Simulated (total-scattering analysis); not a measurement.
# Simulated diffraction from aqueous N(CH₃)₄⁺ and Br⁻, 2.6 mol of salt per kg of water

Aqueous N(CH₃)₄⁺ and Br⁻, 2.6 mol of salt per kg of water at 330 K, in a periodic box of 729 atoms; classical molecular dynamics, Joung-Cheatham ions (J. Phys. Chem. B 112, 9020 (2008)); MMFF94 bonds, angles, torsions, charges and radii (Halgren, J. Comput. Chem. 17, 490 (1996)) in harmonic and 12-6 forms; SPC/E water (Berendsen, Grigera and Straatsma, J. Phys. Chem. 91, 6269 (1987)). The density is 1.08 g/cm³, the mean pressure 0.1 GPa at fixed volume. All curves are averages over 8.0 ps.

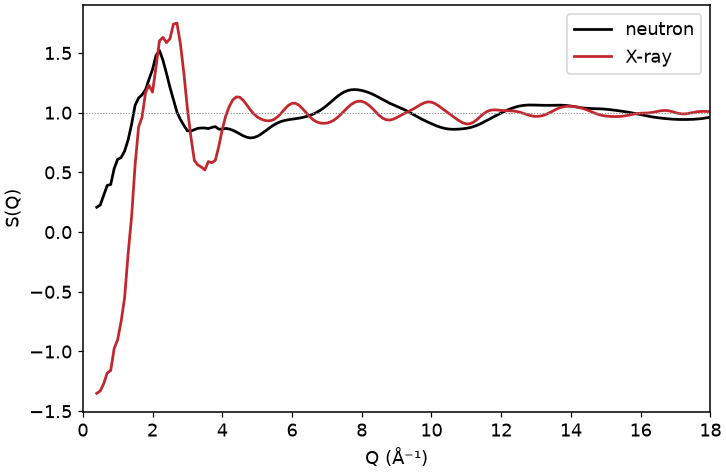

The X-ray curve is highest at Q = 2.65 Å⁻¹ (S ≈ 1.8), the neutron curve at 2.18 Å⁻¹ (S ≈ 1.5). The two differ because they weigh the pairs of atoms differently: O–O counts for 34 % with X-rays (at Q = 0, by the numbers of electrons) and 5 % with neutrons, H–H for 4 % and 47 %. For neutrons all hydrogen is taken as deuterium. A peak at 2.65 Å⁻¹, the first clear one of the X-ray curve, means a repeat length of 2π/2.65 = 2.37 Å. S(Q) may fall below zero in this (Faber–Ziman) form, because a smooth part from the difference between the atoms, ⟨f²⟩ − ⟨f⟩², is taken off first.

| pair (the largest shares) | share for X-rays at Q = 0 (%) | share for neutrons (%) |
| --- | --- | --- |
| H–H | 3.5 | 47.1 |
| O–O | 34.1 | 5.4 |
| O–H | 21.9 | 31.9 |
| Br–O | 14.1 | 0.6 |
| C–O | 9.7 | 2.4 |
| C–H | 3.1 | 7.0 |

The run (LAMMPS, dynamics of 48300 steps in all, H54C4BrNO21, 729 atoms) took 2.4 min on 1 thread of Arm Neoverse V1, shared host.

[The MMFF94 radii named for the starting cell were scaled by 0.96; in molecules described by MMFF94, hydrogen bound to N, O or S took a small fixed 12-6 site in their place.]
